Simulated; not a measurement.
# Relaxation around an O vacancy in LaOF

An O vacancy in LaOF, a crystal with space group R3̄m: neutral, in a supercell of 35 atoms. The atoms were relaxed with PBEsol.

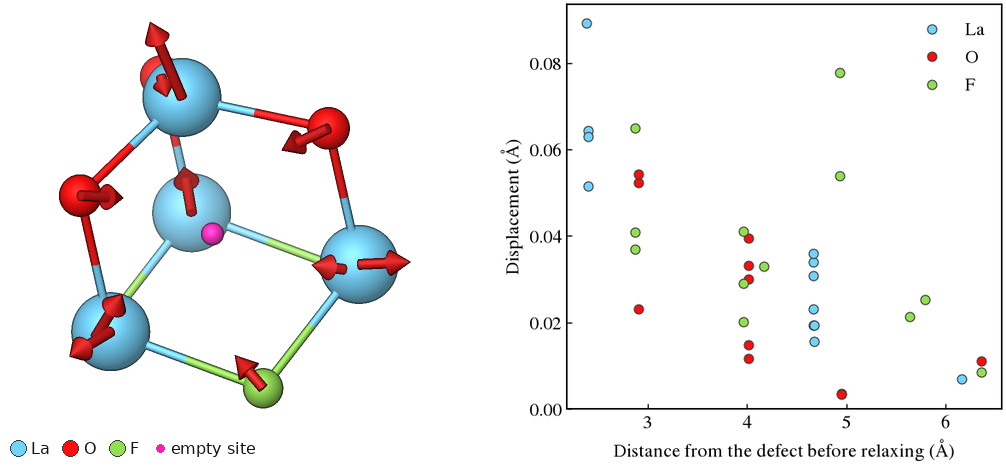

Left: the surroundings of the defect before relaxing, with arrows 17 times as long as the displacements. Right: how far each atom moves.

The nearest neighbours of the empty site are four La. Their distance from it grows from 2.40 to 2.46 Å on average. The largest displacement is 0.09 Å; beyond 3.5 Å, half the shortest distance between a defect and its periodic image, no atom moves by more than 0.08 Å.

The run (relaxation of atoms, PBEsol, La12O11F12, 35 atoms, k-mesh 1×1×1, cutoff 420 eV) took 25 s on 2 threads of Arm Neoverse V2, shared host.
